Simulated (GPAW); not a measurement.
# CaO (P6_3/mmc): G0W0 with GPAW, start to end, part 2 of 2

Aim: the G0W0 gap of CaO (P6_3/mmc) on LDA, step by step.

GPAW 26.7.0; LDA and many-body steps on it, plane waves. Known limits of the many-body steps: not at the basis limit; coarse k mesh.

So far. Step 3 (Bands along the symmetry lines): The gap is 3.001 eV, as in the run before at this level. Step 4 (Empty states on the mesh, 3×3×4 mesh, 232 bands): On this mesh the gap is 3.001 eV.

### 5. Screening and self-energy, 3×3×4 mesh, 103 bands, screening to 78 eV

G0W0 replaces the xc potential by the self-energy, built once from these orbitals. Only a window of levels is corrected, while the sums run over the empty bands that the input names.

This step: G0W0 on LDA, plane waves, PAW.

Contents of run.py:

```python
import json
import numpy as np
from gpaw.mpi import world
from gpaw.response.g0w0 import G0W0

gw = G0W0('full.gpw',
    filename='gw',
    kpts=[0],
    bands=(14, 18),
    ecut=78,
    nbands=103,
    integrate_gamma='WS',
    ppa=True)
gw.calculate()
res = {mode: {k: v for k, v in r.items() if k != 'sigma_eskwn'}
       for mode, r in gw.all_results.items()}

if world.rank == 0:
    with open('result.json', 'w') as f:
        json.dump(res, f, default=lambda x: x.tolist())
```

Run with:

```console
mpirun -n 4 gpaw python run.py
```

Numbers of over 12 decimals in the logs are rounded to 6 here.

The log of the run:

```text
Using integrator: PointIntegrator
FrequencyGridDescriptor(from 0.000+0.000j to 0.000+27.211j eV, 2 points)
Nonperiodic BCs:  [False False False]
Using integrator: PointIntegrator
FrequencyGridDescriptor(from 0.000+0.000j to 0.000+27.211j eV, 2 points)
Nonperiodic BCs:  [False False False]
  ___  _ _ _
 |   || | | |
 | | || | | |
 |__ ||_____|
 |___|

BZ k-points: Symmetries present (total): 12

  [... matrices ...]
36 k-points: 3 x 3 x 4 Monkhorst-Pack grid + [0.000000,0.000000,1/8]
10 k-points in the irreducible part of the Brillouin zone
       k-points in crystal coordinates                weights
   0:     0.00000000    0.00000000    0.00000000          1/36
   1:     0.00000000    0.00000000    0.25000000          2/36
   2:     0.00000000    0.00000000    0.50000000          1/36
   3:     0.33333333    0.00000000   -0.25000000          6/36
   4:     0.33333333    0.00000000    0.00000000          6/36
   5:     0.33333333    0.00000000    0.25000000          6/36
   6:     0.33333333    0.00000000    0.50000000          6/36
   7:     0.33333333    0.33333333    0.00000000          2/36
   8:     0.33333333    0.33333333    0.25000000          4/36
   9:     0.33333333    0.33333333    0.50000000          2/36

Distributing spins, k-points and bands (1 x 1 x 4) over 4 processes
Number of blocks: 1

Quasi particle states:
k-points (IBZ indices): [0]
Band range: (14, 18)
  [... matrices ...]
Computational parameters:
Plane wave cut-off: 78 eV
Number of bands: 103
Coulomb cutoff: None
Broadening: 0.1 eV

fxc modes: GW
Kernel: RPA
Using Godby-Needs plasmon-pole approximation:
  Fitting energy: i*E0, E0 = 1.000 Hartree
Summing all q:

Calculating screened Coulomb potential
No Coulomb truncation
FrequencyGridDescriptor(from 0.000+0.000j to 0.000+27.211j eV, 2 points)
Removing empty qpoint cache files...

Calculating chi0 body with:
    Ground state adapter containing:
    Number of spins: 1
    Number of kpoints: 36
    Number of irreducible kpoints: 10
    Number of completely occupied states: 16
    Number of partially occupied states: 16
    Occupied states memory: 3.9375 M / cpu

    Linear response parametrization:
    q_c: [0.0, 0.0, 0.0]
    Number of frequency points: 2
    Planewave cutoff: 78.0
    Number of bands: 103
    Number of planewaves: 109
    Broadening (eta): 1e-06
    comm.size: 4
    kncomm.size: 4
    blockcomm.size: 1

    Memory estimate of potentially large arrays:
        chi0_wGG: 0.362579 M / cpu
Integrating chi0 body.

Symmetries of q_c:
    Direct symmetries (Uq -> q): 12
    Indirect symmetries (TUq -> q): 0
In total 12 allowed symmetries.

  [... matrices ...]
10 groups of equivalent kpoints. 72.222222% reduction.

Integral kind: response function
Integrating chi0 head and wings.

Symmetries of q_c:
    Direct symmetries (Uq -> q): 12
    Indirect symmetries (TUq -> q): 0
In total 12 allowed symmetries.

  [... matrices ...]
10 groups of equivalent kpoints. 72.222222% reduction.

Integral kind: response function wings

Calculating chi0 body with:
    Ground state adapter containing:
    Number of spins: 1
    Number of kpoints: 36
    Number of irreducible kpoints: 10
    Number of completely occupied states: 16
    Number of partially occupied states: 16
    Occupied states memory: 3.9375 M / cpu

[... the further q-points ...]

Results:
f:      Occupation numbers
eps:     KS-eigenvalues [eV]
vxc:     KS vxc [eV]
exx:     Exact exchange [eV]
sigma:   Self-energies [eV]
dsigma:  Self-energy derivatives
Z:       Renormalization factors
qp:      QP-energies [eV]

k-point 0 (0): (0.000, 0.000, 0.000)                GW
band       f     eps     vxc     exx   sigma  dsigma       Z      qp
                                                                   GW
  14   1.000   1.871 -19.059 -24.428   4.301  -0.282   0.780   1.038
  15   1.000   2.983 -20.440 -25.488   4.349  -0.277   0.783   2.435
  16   0.000   5.983  -9.544  -5.246  -3.333  -0.170   0.855   6.809
  17   0.000   9.013 -15.196  -7.623  -4.259  -0.195   0.837  11.786
```

The job ended after 30 s (4 MPI ranks of Arm Neoverse V1, shared host; peak memory 1.1 GiB).

This step gave:

```yaml
g0w0_gap_on_the_points_computed: 4.374 eV
least_direct_g0w0_gap_on_the_computed_points: 4.374 eV
z_at_the_valence_top: 0.7834
z_at_the_conduction_bottom: 0.8547
starting_gap_on_the_mesh: 3.001 eV
k_of_the_valence_top: 0, 0, 0
k_of_the_conduction_bottom: 0, 0, 0
```

The gap on the mesh goes from 3.00 eV to 4.37 eV, a correction of +1.37 eV.

Limits: finite bands, cutoff and mesh; coarse k mesh. v1 is the top filled band, c1 the lowest empty one. The levels before and after the correction (eV, zero at the valence-band top of each column):

```tsv
	conduction bottom	valence top
Kohn-Sham	3.00	0.00
G0W0	4.37	0.00
```

```tsv
	level	energy (eV)
Kohn-Sham	Γ v2	-1.111
Kohn-Sham	Γ v1	0.000
Kohn-Sham	Γ c1	3.001
Kohn-Sham	Γ c2	6.030
G0W0	Γ v2	-1.397
G0W0	Γ v1	0.000
G0W0	Γ c1	4.374
G0W0	Γ c2	9.351
```

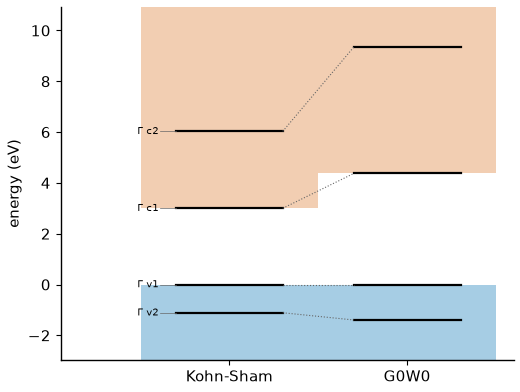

Levels before and after the correction. Shaded: valence and conduction bands.

### 6. Where the time went

Times are wall times on 4 MPI ranks of Arm Neoverse V1, shared host, good to a factor of about two.

```tsv
step	time	share	memory (GiB)
ground state	22 s	13 %	0.69
bands along the symmetry lines	67 s	40 %	0.8
empty states on the mesh	51 s	30 %	2.2
screening and self-energy	30 s	17 %	1.1
```

### 7. Results

```yaml
lda_gap: 3.00 eV, direct
g0w0_gap_on_the_mesh: 4.37 eV
gw_settings: 3×3×4 mesh, 103 bands, screening to 78 eV, Godby-Needs plasmon pole
known_limits: not at the basis limit; coarse k mesh
```

What this shows: G0W0 moves the gap on the mesh from 3.00 eV to 4.37 eV (+1.37 eV), with Z of 0.78 and 0.85 at the edges. Only 1 of the mesh's irreducible points was corrected, so a valley elsewhere could overtake. Bands and cutoff are finite, so the gap is not at the basis limit. The miss can reach some tenths of an eV and take either sign; the mesh is an error of its own. These stock PAW sets were not made for GW. In the G0W0 run levels were corrected at 1 k point alone, so a gap called «on the mesh» is the least over those, and an edge elsewhere would be missed. The 3×3×4 mesh is coarse for this cell, which bears on the long-range parts of exchange and screening.

[Paths, hosts, dates, memory and timing lines, banners, echoed tables and standing remarks are left out of the program output.]

[Logs are printed without paths, hosts, clocks, repeated set-up lines and the standing remarks that a program may print on its own settings, such as how far it seeks lower states.]

[Runs of the session that timed out or met a known fault of the program may be left out.]

[Hosts, paths, dates, database ids (printed as entryN), source tags and the programs' standing remarks are cut or masked in the printed files.]
